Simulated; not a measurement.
**CH4BFOSi: Born-Oppenheimer dynamics**

Aim: follow CH4BFOSi for 50 steps with a Nosé-Hoover thermostat (1500 K) and see how far bonds stretch and how energy moves between motion and potential.

Method: revPBE/6-31G*; program: unnamed code, Gaussian basis.

## (1) The geometry

The structure was relaxed beforehand with PBE0-D4/def2-TZVP.

SMILES `O=CB(F)[SiH3]`, 9 atoms, charge 0, spin multiplicity 1.

Atoms are counted from 1 here; the program's logs count them from 0.

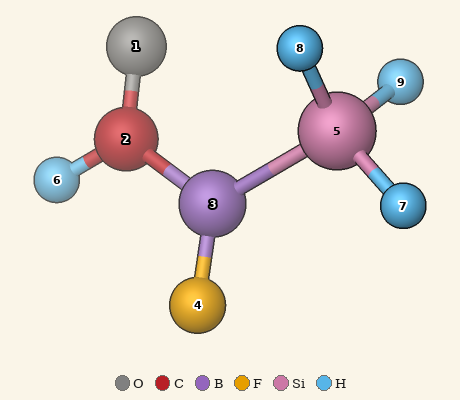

The structure; oxygen grey, carbon red, boron purple, fluorine amber, silicon pink, hydrogen blue; atoms are numbered from 1 in the order of the file.

## (2) The run

in.yaml

```yaml
crystal:
  periodic: [false, false, false]
  atoms:
    - {symbol: O, position_ang: [1.090252, 1.702843, 0.825458]}
    - {symbol: C, position_ang: [1.394408, 1.054310, -0.148411]}
    - {symbol: B, position_ang: [0.496164, -0.200079, -0.607009]}
    - {symbol: F, position_ang: [0.943039, -0.890565, -1.640173]}
    - {symbol: Si, position_ang: [-1.218994, -0.677444, 0.379066]}
    - {symbol: H, position_ang: [2.308058, 1.326159, -0.728387]}
    - {symbol: H, position_ang: [-1.903129, -1.832309, -0.260331]}
    - {symbol: H, position_ang: [-2.132409, 0.495992, 0.375532]}
    - {symbol: H, position_ang: [-0.888888, -1.025408, 1.787157]}
basis:
  gaussian: {orbitals: "6-31G*"}
hamiltonian: {xc: {name: revPBE}}
md: {timestep: 1 fs, n_steps: 50, ensemble: nvt_nose_hoover, temperature: 1500, initial_velocities: maxwell_boltzmann, seed: 516}
```

Run with:

```
$ dft run in.yaml --threads 2 --pin off --events-out ev --progress --plain --max-ram 4352MiB
```

Log:

```text
Functional definition: revPBE
  name "revPBE"
  cite "Zhang & Yang, Phys. Rev. Lett. 80, 890 (1998) doi:10.1103/PhysRevLett.80.890"
  cite "Perdew, Burke & Ernzerhof, Phys. Rev. Lett. 77, 3865 (1996) doi:10.1103/PhysRevLett.77.3865"
  parameter kappa = 1.245
  parameter beta = 0.06672455060314922
  exchange = pbe_x(kappa = kappa, mu = beta*pi^2/3)
  correlation = pbe_c(beta = beta)
949 factors; their error is unknown
mean field evaluation 1: about -14412.2313 eV, gradient 4.2e1 eV
mean field evaluation 2: about -14363.9147 eV, gradient 1.3e2 eV
mean field evaluation 4: about -14415.5442 eV, gradient 1.2e1 eV
mean field evaluation 8: about -14415.7972 eV, gradient 1.0e-1 eV
mean field evaluation 16: about -14415.7138 eV, gradient 1.2e-5 eV
mean field -14415.71378072 eV, -529.7677101196 hartree, gradient 1.2e-5 eV, S^2 0.000000; 0 other end points of the search recorded, 0 dependent functions left out
the calculation of the forces begins
reference -14415.71382025 eV, -529.7677115723 hartree; 23, 23 occupied and 64, 64 virtual orbitals, 949 factors
md step     0: t =     0.00 fs  T =  1500.0 K  F+E_penalty+E_count = -14415.71378072 eV  E_kin = 1.357230 eV  conserved = -14414.35655073 eV  (28 SCF iters)
these checks for a lower state are left out or cut short: starts, cluster_reference, orbital_swaps, neighbouring_geometries, increment
949 factors; their error is unknown
mean field -14415.67765290 eV, -529.7663824470 hartree, gradient 2.1e-5 eV, S^2 0.000000; 0 other end points of the search recorded, 0 dependent functions left out
the calculation of the forces begins
reference -14415.67769269 eV, -529.7663839092 hartree; 23, 23 occupied and 64, 64 virtual orbitals, 949 factors
md step     1: t =     1.00 fs  T =  1461.4 K  F+E_penalty+E_count = -14415.67765290 eV  E_kin = 1.322335 eV  conserved = -14414.35531918 eV  (30 SCF iters)
these checks for a lower state are left out or cut short: starts, cluster_reference, orbital_swaps, neighbouring_geometries, increment
949 factors; their error is unknown
mean field -14415.53217940 eV, -529.7610363943 hartree, gradient 2.0e-5 eV, S^2 0.000000; 0 other end points of the search recorded, 0 dependent functions left out
the calculation of the forces begins
reference -14415.53221940 eV, -529.7610378642 hartree; 23, 23 occupied and 64, 64 virtual orbitals, 949 factors
md step     2: t =     2.00 fs  T =  1305.2 K  F+E_penalty+E_count = -14415.53217940 eV  E_kin = 1.180957 eV  conserved = -14414.35123231 eV  (30 SCF iters)
[... from here on, the SCF cycles and remarks between the steps are left out ...]
md step     3: t =     3.00 fs  T =  1096.1 K  F+E_penalty+E_count = -14415.33885144 eV  E_kin = 0.991785 eV  conserved = -14414.34711352 eV  (30 SCF iters)
md step     4: t =     4.00 fs  T =   902.2 K  F+E_penalty+E_count = -14415.16111542 eV  E_kin = 0.816339 eV  conserved = -14414.34490123 eV  (31 SCF iters)
md step     5: t =     5.00 fs  T =   763.8 K  F+E_penalty+E_count = -14415.03509859 eV  E_kin = 0.691090 eV  conserved = -14414.34425854 eV  (31 SCF iters)
md step     6: t =     6.00 fs  T =   694.4 K  F+E_penalty+E_count = -14414.97209640 eV  E_kin = 0.628351 eV  conserved = -14414.34416823 eV  (31 SCF iters)
md step     7: t =     7.00 fs  T =   694.4 K  F+E_penalty+E_count = -14414.97229016 eV  E_kin = 0.628266 eV  conserved = -14414.34467992 eV  (31 SCF iters)
md step     8: t =     8.00 fs  T =   751.7 K  F+E_penalty+E_count = -14415.02553200 eV  E_kin = 0.680156 eV  conserved = -14414.34634536 eV  (30 SCF iters)
md step     9: t =     9.00 fs  T =   837.2 K  F+E_penalty+E_count = -14415.10513659 eV  E_kin = 0.757542 eV  conserved = -14414.34897975 eV  (31 SCF iters)
md step    10: t =    10.00 fs  T =   909.7 K  F+E_penalty+E_count = -14415.17224940 eV  E_kin = 0.823083 eV  conserved = -14414.35107842 eV  (31 SCF iters)
md step    11: t =    11.00 fs  T =   940.7 K  F+E_penalty+E_count = -14415.19907308 eV  E_kin = 0.851172 eV  conserved = -14414.35043826 eV  (31 SCF iters)
md step    12: t =    12.00 fs  T =   945.2 K  F+E_penalty+E_count = -14415.19901714 eV  E_kin = 0.855225 eV  conserved = -14414.34703081 eV  (30 SCF iters)
md step    13: t =    13.00 fs  T =   972.9 K  F+E_penalty+E_count = -14415.22169740 eV  E_kin = 0.880314 eV  conserved = -14414.34540066 eV  (32 SCF iters)
md step    14: t =    14.00 fs  T =  1043.6 K  F+E_penalty+E_count = -14415.28820969 eV  E_kin = 0.944287 eV  conserved = -14414.34882289 eV  (32 SCF iters)
md step    15: t =    15.00 fs  T =  1107.1 K  F+E_penalty+E_count = -14415.34888746 eV  E_kin = 1.001725 eV  conserved = -14414.35306559 eV  (32 SCF iters)
md step    16: t =    16.00 fs  T =  1098.8 K  F+E_penalty+E_count = -14415.34041143 eV  E_kin = 0.994234 eV  conserved = -14414.35316353 eV  (31 SCF iters)
md step    17: t =    17.00 fs  T =  1011.4 K  F+E_penalty+E_count = -14415.25673713 eV  E_kin = 0.915171 eV  conserved = -14414.34964188 eV  (32 SCF iters)
md step    18: t =    18.00 fs  T =   893.5 K  F+E_penalty+E_count = -14415.14554833 eV  E_kin = 0.808439 eV  conserved = -14414.34622540 eV  (31 SCF iters)
md step    19: t =    19.00 fs  T =   796.1 K  F+E_penalty+E_count = -14415.05564395 eV  E_kin = 0.720291 eV  conserved = -14414.34545596 eV  (32 SCF iters)
md step    20: t =    20.00 fs  T =   733.8 K  F+E_penalty+E_count = -14414.99940868 eV  E_kin = 0.663982 eV  conserved = -14414.34649015 eV  (32 SCF iters)
md step    21: t =    21.00 fs  T =   693.3 K  F+E_penalty+E_count = -14414.96242320 eV  E_kin = 0.627277 eV  conserved = -14414.34717244 eV  (32 SCF iters)
md step    22: t =    22.00 fs  T =   662.8 K  F+E_penalty+E_count = -14414.93347835 eV  E_kin = 0.599708 eV  conserved = -14414.34677927 eV  (32 SCF iters)
md step    23: t =    23.00 fs  T =   646.0 K  F+E_penalty+E_count = -14414.91657119 eV  E_kin = 0.584548 eV  conserved = -14414.34604920 eV  (31 SCF iters)
md step    24: t =    24.00 fs  T =   652.3 K  F+E_penalty+E_count = -14414.92117681 eV  E_kin = 0.590175 eV  conserved = -14414.34610624 eV  (32 SCF iters)
md step    25: t =    25.00 fs  T =   679.4 K  F+E_penalty+E_count = -14414.94596207 eV  E_kin = 0.614765 eV  conserved = -14414.34747822 eV  (32 SCF iters)
md step    26: t =    26.00 fs  T =   708.0 K  F+E_penalty+E_count = -14414.97209005 eV  E_kin = 0.640610 eV  conserved = -14414.34905892 eV  (32 SCF iters)
md step    27: t =    27.00 fs  T =   719.5 K  F+E_penalty+E_count = -14414.98049114 eV  E_kin = 0.651053 eV  conserved = -14414.34842339 eV  (32 SCF iters)
md step    28: t =    28.00 fs  T =   729.7 K  F+E_penalty+E_count = -14414.98496041 eV  E_kin = 0.660213 eV  conserved = -14414.34523264 eV  (32 SCF iters)
md step    29: t =    29.00 fs  T =   785.0 K  F+E_penalty+E_count = -14415.03211439 eV  E_kin = 0.710292 eV  conserved = -14414.34394983 eV  (32 SCF iters)
md step    30: t =    30.00 fs  T =   900.9 K  F+E_penalty+E_count = -14415.13883967 eV  E_kin = 0.815194 eV  conserved = -14414.34767907 eV  (32 SCF iters)
md step    31: t =    31.00 fs  T =  1024.4 K  F+E_penalty+E_count = -14415.25254529 eV  E_kin = 0.926875 eV  conserved = -14414.35195542 eV  (31 SCF iters)
md step    32: t =    32.00 fs  T =  1090.9 K  F+E_penalty+E_count = -14415.31036327 eV  E_kin = 0.987048 eV  conserved = -14414.35214163 eV  (32 SCF iters)
md step    33: t =    33.00 fs  T =  1090.2 K  F+E_penalty+E_count = -14415.30449811 eV  E_kin = 0.986422 eV  conserved = -14414.34958603 eV  (31 SCF iters)
md step    34: t =    34.00 fs  T =  1054.9 K  F+E_penalty+E_count = -14415.26803764 eV  E_kin = 0.954471 eV  conserved = -14414.34777683 eV  (32 SCF iters)
md step    35: t =    35.00 fs  T =  1013.1 K  F+E_penalty+E_count = -14415.22731481 eV  E_kin = 0.916695 eV  conserved = -14414.34749663 eV  (32 SCF iters)
md step    36: t =    36.00 fs  T =   972.8 K  F+E_penalty+E_count = -14415.18816706 eV  E_kin = 0.880241 eV  conserved = -14414.34743106 eV  (32 SCF iters)
md step    37: t =    37.00 fs  T =   935.7 K  F+E_penalty+E_count = -14415.15173644 eV  E_kin = 0.846650 eV  conserved = -14414.34718534 eV  (32 SCF iters)
md step    38: t =    38.00 fs  T =   903.7 K  F+E_penalty+E_count = -14415.12045318 eV  E_kin = 0.817709 eV  conserved = -14414.34741420 eV  (30 SCF iters)
md step    39: t =    39.00 fs  T =   872.2 K  F+E_penalty+E_count = -14415.09021413 eV  E_kin = 0.789218 eV  conserved = -14414.34822030 eV  (30 SCF iters)
md step    40: t =    40.00 fs  T =   828.6 K  F+E_penalty+E_count = -14415.04910863 eV  E_kin = 0.749760 eV  conserved = -14414.34909227 eV  (31 SCF iters)
md step    41: t =    41.00 fs  T =   760.1 K  F+E_penalty+E_count = -14414.98510783 eV  E_kin = 0.687758 eV  conserved = -14414.34951932 eV  (31 SCF iters)
md step    42: t =    42.00 fs  T =   664.6 K  F+E_penalty+E_count = -14414.89543074 eV  E_kin = 0.601326 eV  conserved = -14414.34852075 eV  (30 SCF iters)
md step    43: t =    43.00 fs  T =   567.1 K  F+E_penalty+E_count = -14414.80164210 eV  E_kin = 0.513084 eV  conserved = -14414.34498477 eV  (32 SCF iters)
md step    44: t =    44.00 fs  T =   528.7 K  F+E_penalty+E_count = -14414.76113201 eV  E_kin = 0.478345 eV  conserved = -14414.34107194 eV  (32 SCF iters)
md step    45: t =    45.00 fs  T =   605.7 K  F+E_penalty+E_count = -14414.83024440 eV  E_kin = 0.548080 eV  conserved = -14414.34244639 eV  (31 SCF iters)
md step    46: t =    46.00 fs  T =   776.4 K  F+E_penalty+E_count = -14414.98835014 eV  E_kin = 0.702492 eV  conserved = -14414.34865689 eV  (31 SCF iters)
md step    47: t =    47.00 fs  T =   951.0 K  F+E_penalty+E_count = -14415.14660931 eV  E_kin = 0.860484 eV  conserved = -14414.35215602 eV  (31 SCF iters)
md step    48: t =    48.00 fs  T =  1070.1 K  F+E_penalty+E_count = -14415.24900405 eV  E_kin = 0.968244 eV  conserved = -14414.35065273 eV  (31 SCF iters)
md step    49: t =    49.00 fs  T =  1141.8 K  F+E_penalty+E_count = -14415.30784349 eV  E_kin = 1.033159 eV  conserved = -14414.34887888 eV  (30 SCF iters)
these checks for a lower state are left out or cut short: starts, cluster_reference, orbital_swaps, neighbouring_geometries, increment
949 factors; their error is unknown
mean field -14415.34381385 eV, -529.7541140882 hartree, gradient 8.5e-6 eV, S^2 0.000000; 0 other end points of the search recorded, 0 dependent functions left out
the calculation of the forces begins
reference -14415.34385413 eV, -529.7541155683 hartree; 23, 23 occupied and 64, 64 virtual orbitals, 949 factors
949 factors; their error is unknown
mean field evaluation 416: about -14415.1543 eV, gradient 1.2e1 eV
mean field -14415.34381385 eV, -529.7541140882 hartree, gradient 1.5e-5 eV, S^2 0.000000; 1 other end points of the search recorded, 0 dependent functions left out
the calculation of the forces begins
reference -14415.34385413 eV, -529.7541155683 hartree; 23, 23 occupied and 64, 64 virtual orbitals, 949 factors
md step    50: t =    50.00 fs  T =  1185.9 K  F+E_penalty+E_count = -14415.34381385 eV  E_kin = 1.073004 eV  conserved = -14414.34959748 eV  (30 SCF iters)
Total energy: -14415.34385413 eV, -529.7541155683 hartree
Atom 0 at     1.324510     1.923951     0.704167 Å, force    -0.362006     0.050524     0.214754 eV/Å
Atom 1 at     1.542715     0.915881     0.045391 Å, force    -0.196297    -0.678735    -0.268191 eV/Å
Atom 2 at     0.498333    -0.248150    -0.470089 Å, force    -1.079872     0.503450    -0.533613 eV/Å
Atom 3 at     0.856156    -0.701516    -1.692841 Å, force     0.124168    -0.052841     0.373279 eV/Å
Atom 4 at    -1.359496    -0.811236     0.342608 Å, force     0.363241    -0.667602    -1.546036 eV/Å
Atom 5 at     2.537797     0.743231    -0.412863 Å, force     0.815814     0.130414    -0.120179 eV/Å
Atom 6 at    -1.041144    -2.234276     0.783585 Å, force    -0.428856     0.124036    -0.141024 eV/Å
Atom 7 at    -2.675570    -0.698148    -0.581768 Å, force     1.291948    -0.136375     0.882697 eV/Å
Atom 8 at    -1.393804    -0.026186     1.540977 Å, force    -0.528139     0.727130     1.138314 eV/Å
Dipole moment:     0.020386    -0.281981    -0.140704 e Å
```

It took 89 s on 2 threads of Intel Xeon at 2.70GHz, shared host.

## (3) The trajectory

Every 4 steps, with energies from the start:

| time (fs) | T (K) | potential (meV) | conserved (meV) | C2–B3 (Å) |
| --- | --- | --- | --- | --- |
| 0.0 | 1500 | 0.0 | 0.00 | 1.610 |
| 4.0 | 902 | 552.7 | 11.65 | 1.501 |
| 8.0 | 752 | 688.2 | 10.21 | 1.489 |
| 12.0 | 945 | 514.8 | 9.52 | 1.591 |
| 16.0 | 1099 | 373.4 | 3.39 | 1.721 |
| 20.0 | 734 | 714.4 | 10.06 | 1.814 |
| 24.0 | 652 | 792.6 | 10.44 | 1.858 |
| 28.0 | 730 | 728.8 | 11.32 | 1.852 |
| 32.0 | 1091 | 403.4 | 4.41 | 1.799 |
| 36.0 | 973 | 525.6 | 9.12 | 1.698 |
| 40.0 | 829 | 664.7 | 7.46 | 1.578 |
| 44.0 | 529 | 952.6 | 15.48 | 1.524 |
| 48.0 | 1070 | 464.8 | 5.90 | 1.588 |

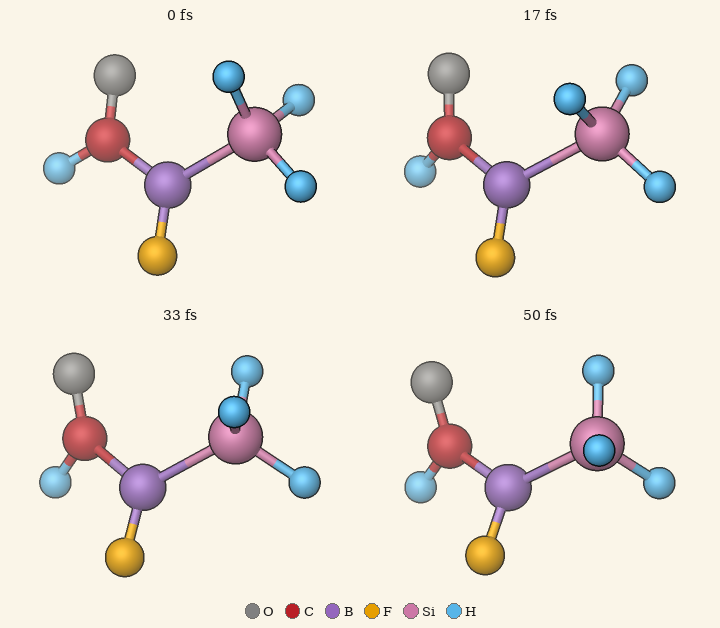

Four frames; sticks are those of the first frame.

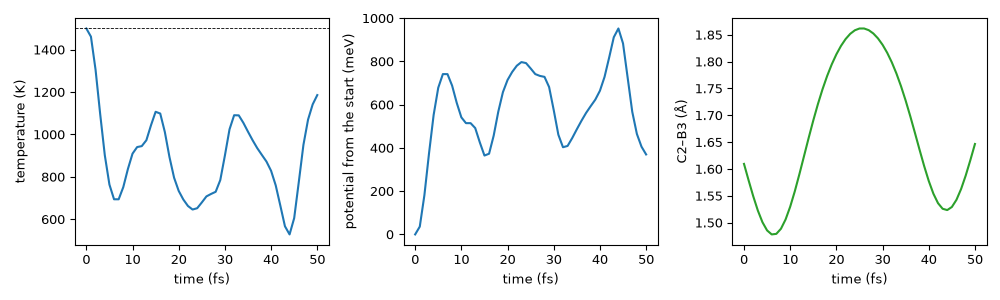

Temperature (the set value dashed), potential energy and the bond that swings most.

Positions (Å) and forces (eV/Å) at 50.0 fs:

```xyz
9

O     1.325    1.924    0.704   -0.362    0.051    0.215
C     1.543    0.916    0.045   -0.196   -0.679   -0.268
B     0.498   -0.248   -0.470   -1.080    0.503   -0.534
F     0.856   -0.702   -1.693    0.124   -0.053    0.373
Si   -1.359   -0.811    0.343    0.363   -0.668   -1.546
H     2.538    0.743   -0.413    0.816    0.130   -0.120
H    -1.041   -2.234    0.784   -0.429    0.124   -0.141
H    -2.676   -0.698   -0.582    1.292   -0.136    0.883
H    -1.394   -0.026    1.541   -0.528    0.727    1.138
```

## (4) Results

| quantity | value |
| --- | --- |
| length | 50 steps of 1.0 fs |
| temperature, first and last frame | 1500, 1186 K |
| temperature, second half | mean 868 K, from 529 to 1186 K |
| swing of the potential | 953 meV |
| largest change of the conserved energy | 15.48 meV |
| range of C2–B3 | 1.478 to 1.862 Å |

In words: From 1500 K at the start the temperature swings between 529 and 1500 K: with 9 atoms there is no steady value. The conserved energy moves by 15.48 meV, 1.6 % of the potential's swing, so the step is short enough for this stretch. C2–B3 swings most, by 0.38 Å; no bond breaks. A run of 50 fs gives no averages.
